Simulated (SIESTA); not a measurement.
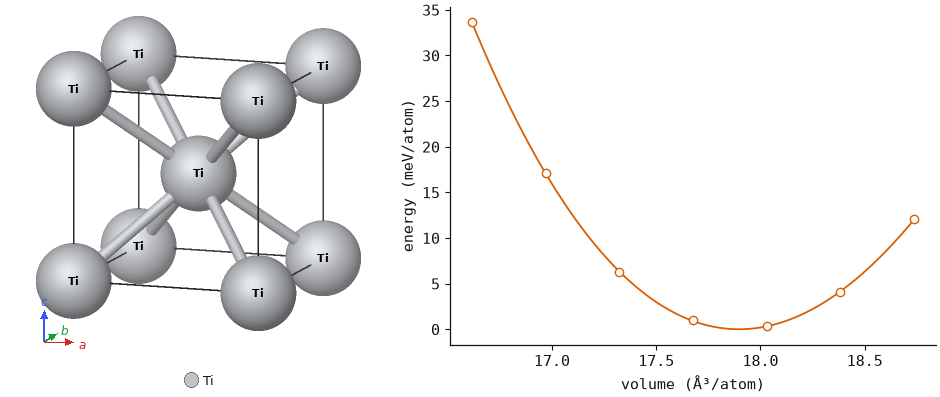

The picture above shows the energy against volume for Ti, space group Im-3m (No. 229). The conventional cell is drawn beside the plot.

Structure:
```
CELL_PARAMETERS angstrom
-1.64100 1.64100 1.64100
1.64100 -1.64100 1.64100
1.64100 1.64100 -1.64100
ATOMIC_POSITIONS crystal
Ti 0.00000 0.00000 0.00000
```

Computed with SIESTA 5.4.2: DFT in numerical atomic orbitals with pseudopotentials, no spin polarisation; energies at scaled volumes of the given cell, shape and fractions fixed, counted from the fit's minimum, third-order Birch-Murnaghan fit. Level: LDA. Hubbard U: Ti d 4.5 eV.

```
         setting                          value
          k mesh                       11×11×11
     occupations                    Fermi–Dirac
  smearing width                        0.05 eV
      potentials     PseudoDojo 0.5 standard NC
program settings  basis TZP, mesh cutoff 800 Ry
```

Question: Give the fitted equation-of-state parameters.

Answer: A third-order Birch–Murnaghan fit gives V0 = 17.90 Å³/atom, B0 = 105 GPa and B′ = 3.6.

The computed values:

| volume (Å³/atom) | energy (meV/atom) |
| --- | --- |
| 16.62 | 33.65 |
| 16.97 | 17.10 |
| 17.32 | 6.27 |
| 17.68 | 0.97 |
| 18.03 | 0.31 |
| 18.38 | 4.13 |
| 18.74 | 12.04 |

Time and hardware: the LDA+U equation of state behind this took 5.5 min of wall time on one thread of Arm Neoverse V2. The host was shared, so the time is rough.
